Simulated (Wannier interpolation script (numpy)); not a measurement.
# Anomalous Hall conductivity of FePt

Tetraferroplatinum (FePt) (space group P4/mmm, No. 123), a = 2.724 Å and c = 3.720 Å. The ferromagnetic state has a spin moment of 3.33 μB a primitive cell. PBE with spin–orbit coupling in Quantum ESPRESSO, Wannier interpolation from 4 × 4 × 3 to 92 × 92 × 69 k-points, with Fermi occupations at 300 K. Moments lie along the c axis. The conductivity is counted along the magnetisation, which points against the majority spins.

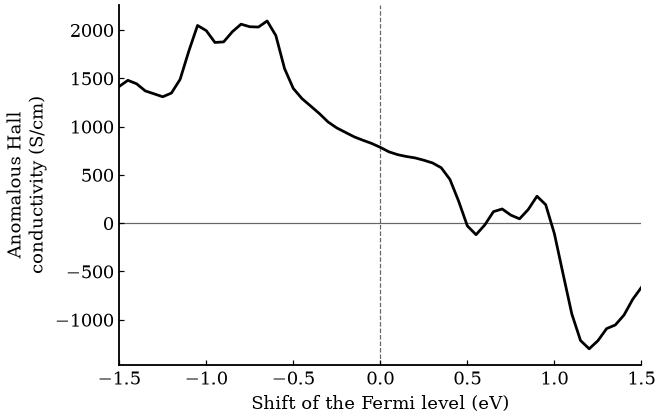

## Questions

1. How large is the anomalous Hall conductivity at the Fermi level?
2. Does the sign change within the plot, and where?
3. Would a small change of filling matter?

## Answers

1. 785 S/cm.
2. Yes, at about +0.50, +0.60 and +1.00 eV.
3. Somewhat: within ±0.1 eV the value runs from 709 to 858 S/cm.

Other potentials or Wannier functions can move such values by a tenth or more. Small kinks in the curve can come from the finite mesh. Shifting the Fermi level leaves the bands as they are, which real doping does only roughly. This is the intrinsic part alone; skew scattering and side jump are left out.

Values given without a source come from calculations.

Measured cost of this study's runs, whether or not they are used above (PBE, spin-orbit, FePt, 2 atoms, cutoff 925.2 eV), on shared hosts:

| program | run | k-mesh | hardware | wall time |
| --- | --- | --- | --- | --- |
| Quantum ESPRESSO's pw.x | SCF | 6×6×5 | 4 MPI ranks of Intel Xeon at 2.70GHz | 40 s |
| Quantum ESPRESSO's pw.x | states at fixed density | 4×4×3 | 4 MPI ranks of Intel Xeon at 2.70GHz | 65 s |
| Wannier interpolation script | sums over meshes up to 92×92×69 | 4×4×3 | 4 threads of Intel Xeon at 2.70GHz | 1.8 min |

Each time is that of one step. Some steps read the files of earlier runs, which need not all be listed here.
